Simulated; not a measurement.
# Where Nb_C puts its levels in the gap of C (Fd-3m)

Wanted: the transition levels of a substitutional impurity in C (Fd-3m), from a cell of 128 host atoms with 1 C taken out and 1 Nb put in.

Main program and level: unnamed code; place-levels on PBEsol runs: charge-transition levels and formation energies with image-charge correction and potential alignment at the atomic sites; PAW set soft_1.

**Measured values to reproduce.**

For C, diamond (bulk crystal), “Enhanced Electron Emission Performance and Air‐Surface Stability in ScO‐Terminated Diamond for Thermionic Energy Converters” (2024, pmc:11600692) quotes earlier work: band gap (experimental band gap used as input) 5.47 eV [Literature experimental gap used as input, no source or temperature given; indirect gap …].

## (1) Starting point

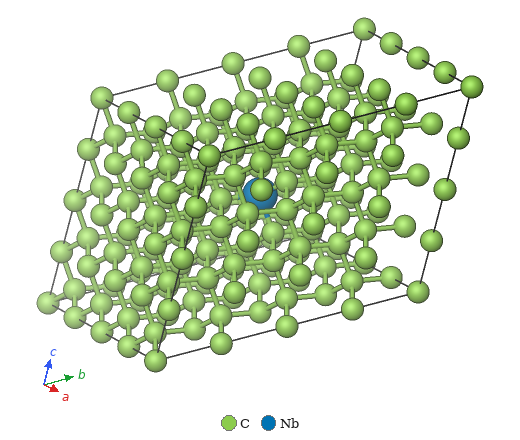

The starting structure, seen slightly off an axis (carbon green, niobium blue). Bonds to atoms that aren't drawn are left out. Some periodic images of atoms are drawn too.

The cell holds 128 atoms: 127 C and 1 Nb. Cell: a = 10.052 Å, b = 10.052 Å, c = 10.052 Å, α = 60.0°, β = 60.0°, γ = 60.0°. It derives from C (space group Fd-3m). Nearest the centre at fractional (0.500, 0.500, 0.500): Nb85 at 0.00 Å, C86 at 1.54 Å, C54 at 1.54 Å, C78 at 1.54 Å, C84 at 1.54 Å, C53 at 2.51 Å, C55 at 2.51 Å, C83 at 2.51 Å.

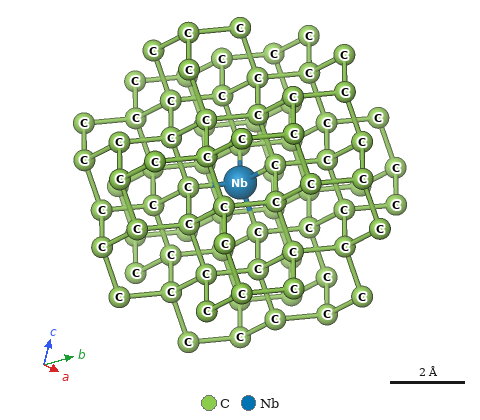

The atoms within 5 Å of the centre.

The host's dielectric constants go in as inputs: 5.87 for the electrons alone, 5.87 with the ions, from a response run on this crystal (DFPT, PBEsol) at that run's own cell.

The cell's shortest repeat is 10.1 Å.

## (2) The runs of each charge state

A transition level is the Fermi level at which two charge states cost the same, so each charge needs its own total energy, at its own relaxed structure.

Each atom starts 0.05 Å or so off its site in a random direction: a symmetric start keeps its symmetry, and would miss off-centre moves and Jahn–Teller distortions. Forces are taken at one point at (¼, ¼, ¼). The cell holds 1 electron more than the neutral one, with a uniform background that keeps it neutral on the whole.

The sampling was tested on the host first: at the k-points planned (1x1x1 shifted 0.25 0.25 0.25) its energy lies 0.034 eV an atom from the dense-mesh value, so the final energies take a denser sampling.

One state's input; the others differ in charge, spin, start and seed, and in occupations where the table says so.

The input, qm1.relax_smeared/input.yaml:

```yaml
crystal:
  lattice:
    - [0.0, 7.10752372, 7.10752372]
    - [7.10752372, 0.0, 7.10752372]
    - [7.10752372, 7.10752372, 0.0]
  atoms:
    - { symbol: C, position: [0.0, 0.0, 0.0] }
    - { symbol: C, position: [0.0625, 0.0625, 0.0625] }
[... 50 atom lines left out ...]
    - { symbol: C, position: [0.25, 0.5, 0.5] }
    - { symbol: C, position: [0.3125, 0.5625, 0.5625] }
    - { symbol: C, position: [0.25, 0.5, 0.75] }
    - { symbol: C, position: [0.3125, 0.5625, 0.8125] }
[... 4 atom lines left out ...]
    - { symbol: C, position: [0.25, 0.75, 0.5] }
[... 15 atom lines left out ...]
    - { symbol: C, position: [0.5, 0.25, 0.5] }
    - { symbol: C, position: [0.5625, 0.3125, 0.5625] }
    - { symbol: C, position: [0.5, 0.25, 0.75] }
    - { symbol: C, position: [0.5625, 0.3125, 0.8125] }
[... 2 atom lines left out ...]
    - { symbol: C, position: [0.5, 0.5, 0.25] }
    - { symbol: C, position: [0.5625, 0.5625, 0.3125] }
    - { symbol: Nb, position: [0.5, 0.5, 0.5] }
    - { symbol: C, position: [0.5625, 0.5625, 0.5625] }
    - { symbol: C, position: [0.5, 0.5, 0.75] }
[... 3 atom lines left out ...]
    - { symbol: C, position: [0.5, 0.75, 0.25] }
    - { symbol: C, position: [0.5625, 0.8125, 0.3125] }
    - { symbol: C, position: [0.5, 0.75, 0.5] }
[... 15 atom lines left out ...]
    - { symbol: C, position: [0.75, 0.25, 0.5] }
[... 5 atom lines left out ...]
    - { symbol: C, position: [0.75, 0.5, 0.25] }
[... 1 atom line left out ...]
    - { symbol: C, position: [0.75, 0.5, 0.5] }
[... 10 atom lines left out ...]
    - { symbol: C, position: [0.8125, 0.8125, 0.8125] }
  host:
    repeats: [4, 4, 4]
    atoms:
      - { symbol: C, position: [0.0, 0.0, 0.0] }
      - { symbol: C, position: [0.25, 0.25, 0.25] }
total_charge: -1
basis:
  ecutwfc: 420
  xc_grid: 2
hamiltonian:
  xc: pbesol
  pseudopotentials: { kind: paw, paw: { folder: soft_1 }, xc_functional: pbe }
kpoints:
  mp_grid: { grid: [1, 1, 1], shift: [0.25, 0.25, 0.25] }
scf:
  occupations: { method: fermi_dirac, width: 0.01 }
  max_iter: 60
output:
  forces: true
  charged_corrections:
    epsilon: 5.87
    static_epsilon: 5.87
    defect_position: [0.5, 0.5, 0.5]
relax:
  f_tol: 0.02
  max_steps: 80
  random_displacement: { amplitude: 0.05, seed: 8260 }
checkpoint:
  write: "../qm1.relax_smeared.run"
  compress: false
  write_wavefunctions: true
  write_every: 100000
```

The run is started by

```
$ dft run input.yaml --threads 4 --pin off --max-ram 15073MiB --backend cpu --events-out ev --progress --plain --runs-dir out
```

Defect states can disperse in a cell of this size, so the energy is taken again at a 2×2×2 shifted mesh, on the relaxed structure.

The run of this state that the levels use, under PBEsol:

The input, qm1.point/input.yaml:

```yaml
crystal:
  checkpoint: "../qm1.relax_smeared.run"
  host: checkpoint
total_charge: -1
basis:
  ecutwfc: 420
  xc_grid: 2
hamiltonian:
  xc: pbesol
  pseudopotentials: { kind: paw, paw: { folder: soft_1 }, xc_functional: pbe }
kpoints:
  mp_grid: { grid: [2, 2, 2], shift: [0.5, 0.5, 0.5] }
scf:
  occupations: { method: fermi_dirac, width: 0.01 }
  max_iter: 60
output:
  forces: true
  eigenvalues: true
  charged_corrections:
    epsilon: 5.87
    static_epsilon: 5.87
    defect_position: [0.5, 0.5, 0.5]
  eigenstates: { localisation: true }
  populations: true
  band_densities: [{ bands: [v1, v1] }, { bands: [c1, c1] }]
  write_density: true
  write_potential: true
  volumetric_format: npy
  elf: true
checkpoint:
  read: "../qm1.relax_smeared.run"
  write: "../qm1.point.run"
  compress: false
  write_wavefunctions: false
  write_every: 100000
```

Relaxations under PBEsol at one point at (¼, ¼, ¼); times on 4 threads of Intel Xeon 6975P-C (Granite Rapids), shared host:

| charge | moment (μB) | occupations | outcome | steps | largest displacement against the far atoms (Å) | time |
| --- | --- | --- | --- | --- | --- | --- |
| −1 | 0 | fixed | not converged | - | - | 38 s |
| −1 | 0 | fermi-dirac | converged | 6 | 0.35 | 82 s |
| −1 | 2 | fixed | converged | 8 | 0.35 | 2.2 min |
| 0 | 1 | fixed | converged | 8 | 0.37 | 2.8 min |
| +1 | 0 | fixed | converged | 8 | 0.52 | 76 s |
| +1 | 2 | fixed | converged | 23 | 0.45 | 8.5 min |

Single points under PBEsol at a 2×2×2 shifted mesh; times on 4 threads of Intel Xeon 6975P-C (Granite Rapids), shared host:

| charge | moment (μB) | occupations | outcome | time |
| --- | --- | --- | --- | --- |
| −1 | 0 | fermi-dirac | converged | 81 s |
| −1 | 2 | fermi-dirac | converged | 2.7 min |
| 0 | 1 | fermi-dirac | converged | 2.9 min |
| +1 | 0 | fermi-dirac | converged | 39 s |
| +1 | 2 | fermi-dirac | converged | 2.9 min |

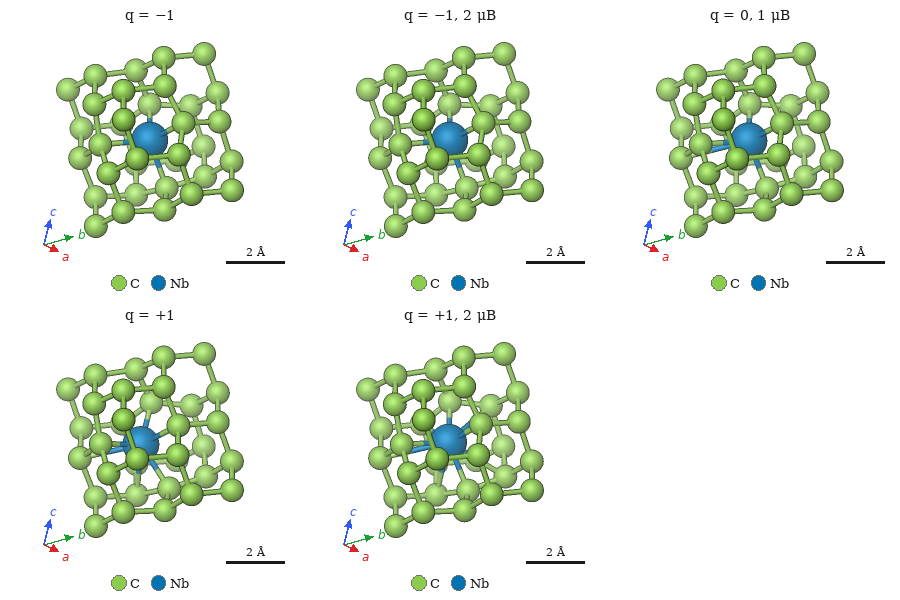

The structures near the centre after relaxation with PBEsol, by charge.

Distances (Å) from Nb85 to the nearest atoms after relaxation with PBEsol:

| charge | moment (μB) | 1. | 2. | 3. | 4. | 5. | 6. |
| --- | --- | --- | --- | --- | --- | --- | --- |
| −1 | 0 | C 1.88 | C 1.88 | C 1.88 | C 1.89 | C 2.56 | C 2.56 |
| −1 | 2 | C 1.88 | C 1.88 | C 1.88 | C 1.90 | C 2.56 | C 2.56 |
| 0 | 1 | C 1.87 | C 1.87 | C 1.88 | C 1.91 | C 2.49 | C 2.51 |
| +1 | 0 | C 1.84 | C 1.84 | C 1.84 | C 2.11 | C 2.19 | C 2.19 |
| +1 | 2 | C 1.86 | C 1.86 | C 1.91 | C 1.98 | C 2.34 | C 2.34 |

## (3) Levels against the band edges, PBEsol

A charged cell interacts with its images and the background, and its potential has another zero than the host's. place-levels removes the first by a point-charge model, screened by the static dielectric constant since the ions have relaxed around the charge, and the second by comparing potentials at atoms far from the defect.

The host is a run of the defect-free crystal in the same cutoffs, grids and k-points, so that basis and sampling errors cancel in part in the differences. The host is run in a cell of 2 atoms on a matching mesh. Its band edges are searched through the zone by a band path, so the gap is smaller than, or equal to, that on the mesh. Chemical potentials are energies per atom of C (diamond) and Nb (bcc), run with the same functional and cutoff. Carbon is taken as diamond, which semilocal functionals can put about 0.1 eV an atom over graphite.

The input, levels.point.yaml:

```yaml
host:
  run: host.point.run
states: [qm1.point.run, qm1_M2.point.run, q0_M1.point.run, qp1.point.run, qp1_M2.point.run]
geometry_from:
  qm1.point.run: qm1.relax_smeared.run
  qm1_M2.point.run: qm1_M2.relax.run
  q0_M1.point.run: q0_M1.relax.run
  qp1.point.run: qp1.relax.run
  qp1_M2.point.run: qp1_M2.relax.run
  host.point.run: host.relax.run
chemical_potentials:
  C:
    energy: -246.668769
    dataset: "<sha256 of the dataset>"
  Nb:
    energy: -4495.485489
    dataset: "<sha256 of the dataset>"
epsilon: 5.87
static_epsilon: 5.87
vertical:
  - { from: qm1.point.run, to: qm1.point_neutral.run }
  - { from: qm1_M2.point.run, to: qm1_M2.point_neutral.run }
  - { from: qp1.point.run, to: qp1.point_neutral.run }
  - { from: qp1_M2.point.run, to: qp1_M2.point_neutral.run }
```

The run is started by

```
$ dft place-levels levels.point.yaml -- --threads 4 --pin off --max-ram 15073MiB
```

Numbers of over 12 decimals in the logs are rounded to 6 here.

The program printed:

```text
[... repeated set-up lines and file paths are left out, and long positions are rounded to six places ...]
(+1/0) 2.052 eV above the valence edge, 1.968 eV under the conduction edge
(0/-1) 3.053 eV above the valence edge, 0.967 eV under the conduction edge
formation energy of charge +1: +11.737 eV with the Fermi level at the valence edge
formation energy of charge 0: +13.789 eV with the Fermi level at the valence edge
formation energy of charge -1: +16.842 eV with the Fermi level at the valence edge
vertical -1 to 0: no energy, since no alignment is typed
  the change from vertical[0].from (qm1.point.run) to vertical[0].to (qm1.point_neutral.run): by its potential at epsilon 5.87 it stands at 0.507 0.506 0.506, with an rms radius of about 2.0 Å (1.1 1.1 1.1 Å across the planes of the cell's vectors); [...]
vertical -1 to 0: no energy, since no alignment is typed
  the change from vertical[1].from (qm1_M2.point.run) to vertical[1].to (qm1_M2.point_neutral.run): by its potential at epsilon 5.87 it stands at 0.509 0.508 0.509, with an rms radius of about 1.6 Å (0.9 0.9 0.9 Å across the planes of the cell's vectors); [...]
vertical +1 to 0: no energy, since no alignment is typed
  the change from vertical[2].from (qp1.point.run) to vertical[2].to (qp1.point_neutral.run): by its potential at epsilon 5.87 it stands at 0.499 0.499 0.499, with an rms radius of about 1.7 Å (1.0 1.0 1.0 Å across the planes of the cell's vectors); [...]
vertical +1 to 0: no energy, since no alignment is typed
  the change from vertical[3].from (qp1_M2.point.run) to vertical[3].to (qp1_M2.point_neutral.run): by its potential at epsilon 5.87 it stands at 0.494 0.564 0.494, with an rms radius of about 2.7 Å (1.6 1.4 1.6 Å across the planes of the cell's vectors); [...]
  edges by pbesol, gap 4.020 eV; the host is sampled to repeats of 20.10 Å
  the defect's cells are sampled to repeats of 20.10 Å, like sampling
  charge +1: -35824.2156 eV with its correction of +0.725 eV, at epsilon 5.87, aligned at sites: +0.3297 eV, mean over 41 atomic sites at or beyond 5.03 Å from the defect at [0.5000, 0.5000, 0.5000], with +0.000001 for the charge's moments and without [...]
  charge 0: +0.000 eV for its dipole among its images, +0.000 omitted
  states[2] (q0_M1.point.run): levels filled in part (TS 0.003 eV): its energy is of no whole electron's
  charge -1: -35792.0432 eV with its correction of -0.007 eV, at epsilon 5.87, aligned at sites: +0.4025 eV, mean over 41 atomic sites at or beyond 5.03 Å from the defect at [0.5000, 0.5000, 0.5000], with +0.000000 for the charge's moments and without [...]
  charge +1: states[4] (qp1_M2.point.run) stands 2.357 eV higher, with a moment of 2.00 μB against 0.00
  charge -1: states[0] (qm1.point.run) stands 0.344 eV higher, with a moment of 0.00 μB against 2.00
  states[0] (qm1.point.run): levels filled in part (TS 0.010 eV): its energy is of no whole electron's
  of states[1] (qm1_M2.point.run): how wide its charge is, is not read beside other atoms or cores, and a band state would take no correction. [...]
  of states[4] (qp1_M2.point.run): it parts from the run at its places by a charge that spreads by about 1.6 Å along one vector (1.4 Å or more is wide), by its potential at epsilon 5.87, taken for that of held ions (one typed too small widens it), where the [...]
  of states[0] (qm1.point.run): how wide its charge is, is not read beside other atoms or cores, and a band state would take no correction. [...]
  vertical[0].from (qm1.point.run): levels filled in part (TS 0.010 eV): its energy is of no whole electron's
  vertical[0].to (qm1.point_neutral.run): levels filled in part (TS 0.005 eV): its energy is of no whole electron's
  vertical[1].to (qm1_M2.point_neutral.run): levels filled in part (TS 0.005 eV): its energy is of no whole electron's
  of vertical[1].to (qm1_M2.point_neutral.run): it set out from the moments of a save, which an earlier run chose (saved_moments_taken)
  vertical[2].to (qp1.point_neutral.run): levels filled in part (TS 0.006 eV): its energy is of no whole electron's
  of vertical[3].from (qp1_M2.point.run): its moments are held at its close (magnetization.spin_locking), by a field of 0.822 eV a Bohr magneton, and its energy and levels are of the state that this holds: a run that lets them go can end lower; [...]
  of vertical[3].to (qp1_M2.point_neutral.run): it set out from the moments of a save, which an earlier run chose (saved_moments_taken)
```

The job ended after 0.85 s (4 threads of Intel Xeon 6975P-C (Granite Rapids), shared host).

Levels between the charges placed, in eV above the valence top:

|  | gap (eV) | (+1/0) | (0/−1) |
| --- | --- | --- | --- |
| PBEsol | 4.02 | 2.05 | 3.05 |

Corrections by state:

| charge | moment (μB) | image terms and alignment (eV) | band filling (eV) | ε used | over the lowest of its charge, as the program ranks them, band filling apart (eV) |
| --- | --- | --- | --- | --- | --- |
| +1 | 0.0 | 0.725 | - | 5.87 | 0.000 |
| 0 | 1.0 | 0.000 | - | - | 0.000 |
| −1 | 2.0 | -0.007 | - | 5.87 | 0.000 |
| +1 | 2.0 | 0.707 | - | 5.87 | 2.357 |
| −1 | 0.0 | -0.017 | - | 5.87 | 0.344 |

The charged structures listed were also run neutral, and place-levels reads from each pair, by the potential or the spins, how wide the charge is by which they differ; that can be the carrier of either run.

| charge | rms radius (Å) | spread where it is widest against the cell (Å) | wide from (Å) | reading |
| --- | --- | --- | --- | --- |
| +1 | 1.7 | 0.97 | 1.42 | narrow |
| −1 | 1.6 | 0.94 | 1.42 | narrow |

The neutral runs of these pairs need not share the spin of the lowest neutral state, and very wide values only mean spread over the cell.

From the program's caveats on the states, each cut to its opening words:

- charge −1 (2 μB), −1: how wide its charge is, is not read beside other atoms or cores, and a band state would take no correction
- charge −1 (2 μB): its alignment with the host at atomic sites is doubtful: the mean over the far sites moves by +0.0667 eV from their farther parts to their nearer, more than [...]
- charge +1 (2 μB): it parts from the run at its places by a charge that spreads by about 1.6 Å along one vector (1.4 Å or more is wide), by its potential at epsilon 5.87, taken [...]
- charge +1 (2 μB): its moments are held at its close (magnetization.spin_locking), by a field of 0.822 eV a Bohr magneton, and its energy and levels are of the state that this [...]
- charge −1: its alignment with the host at atomic sites is doubtful: the mean over the far sites moves by +0.0634 eV from their farther parts to their nearer, more than [...]

Chemical potentials of the elements' reference phases, run alike. Formation energy by charge state (elemental references; gap 4.02 eV):

| charge | at valence top (eV) | at conduction bottom (eV) | correction included (eV) |
| --- | --- | --- | --- |
| +1 | 11.74 | 15.76 | 0.73 |
| 0 | 13.79 | 13.79 | 0.00 |
| −1 | 16.84 | 12.82 | -0.01 |

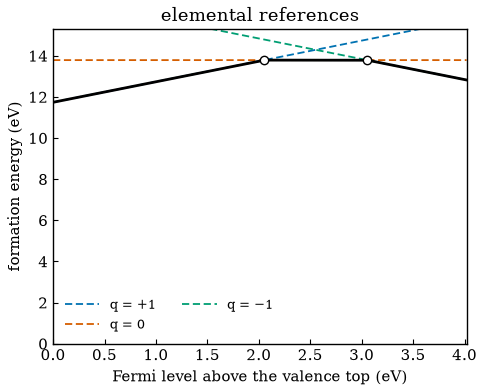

Formation energy against Fermi level; the thick line follows the lowest charge state and circles mark the transition levels.

Charge transition levels, in eV, zero at the valence-band top of the host:

|  | conduction bottom | valence top |
| --- | --- | --- |
| Nb_C | 4.02 | 0.00 |

|  | level | energy (eV) |
| --- | --- | --- |
| Nb_C | (+1/0) | 2.05 |
| Nb_C | (0/−1) | 3.05 |

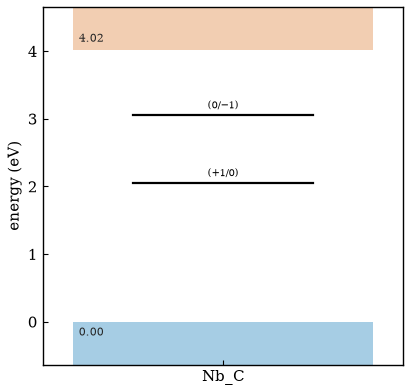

Charge transition levels. Shaded: valence and conduction bands.

## (4) Results

```json
{
 "gap of the host": "4.02 eV (PBEsol)",
 "level (plus 1/0)": "2.05 eV above the valence top",
 "level (0/minus 1)": "3.05 eV above the valence top",
 "lowest of the charges placed, just above the valence top (0.02 eV)": "+1",
 "lowest of the charges placed, just below the conduction bottom (0.02 eV)": "−1",
 "lowest formation energy at mid-gap of the charges run, elemental references": "13.75 eV",
 "standing of these levels": "doubtful, see below"
}
```

**Reading.** Of the charges placed (−1, 0 and +1), the lowest changes at 2.05 eV (+1/0) and 3.05 eV (0/−1) above the valence top, in a gap of 4.02 eV. A neutral run at a charged structure lies 0.05 eV below the neutral state placed. Unless it holds a band carrier, charge 0 isn't at its lowest here, and with that energy the steps would read (+1/0) 2.01 eV and (0/−1) 3.10 eV, which can change which charges are lowest. Charges above +1 and below −1 were not placed, so these runs say nothing of levels that involve them. States placed: +1 at 0 μB and 2 μB; 0 at 1 μB; −1 at 2 μB and 0 μB. Other spin states or structures, where not listed, weren't placed. Nb is taken at its element; compounds, which aren't counted here, bound the chemical potentials and would shift these formation energies. The program doubts the alignment of potentials for at least one state, a sign that the cell is small. What this leaves open: PBEsol makes the gap too small and tends to spread out bound carriers; force components of up to 0.52 eV/Å remain in a run at the final settings.

Comparison with the measured values:

| quantity | measured | PBEsol |
| --- | --- | --- |
| band gap (least gap of the host) (eV) | 5.47 | 4.02 (-1.45 eV) |

Measured values from pmc:11600692 (2024).

How well it matches: The band gap is off by -1.45 eV: a clear miss. Local and semilocal functionals usually give gaps below the measured ones. Zero-point and thermal motion shift the measured gap.

[Logs are printed without paths, hosts, clocks, repeated set-up lines and the standing remarks that a program may print on its own settings, such as how far it seeks lower states.]

[Hosts, paths, dates, database ids (printed as entryN), source tags and the programs' standing remarks are cut or masked in the printed files.]

[Where a table of states has a column of steps, it counts the stored structures, which are thinned; the runs took as many ionic steps or more.]

[A defect's name tells the site on which it was built; relaxed atoms can leave that site.]

[For some hosts the program warned that the k-mesh of the response run may be too coarse for force constants and the static dielectric constant; such warnings are not shown here.]
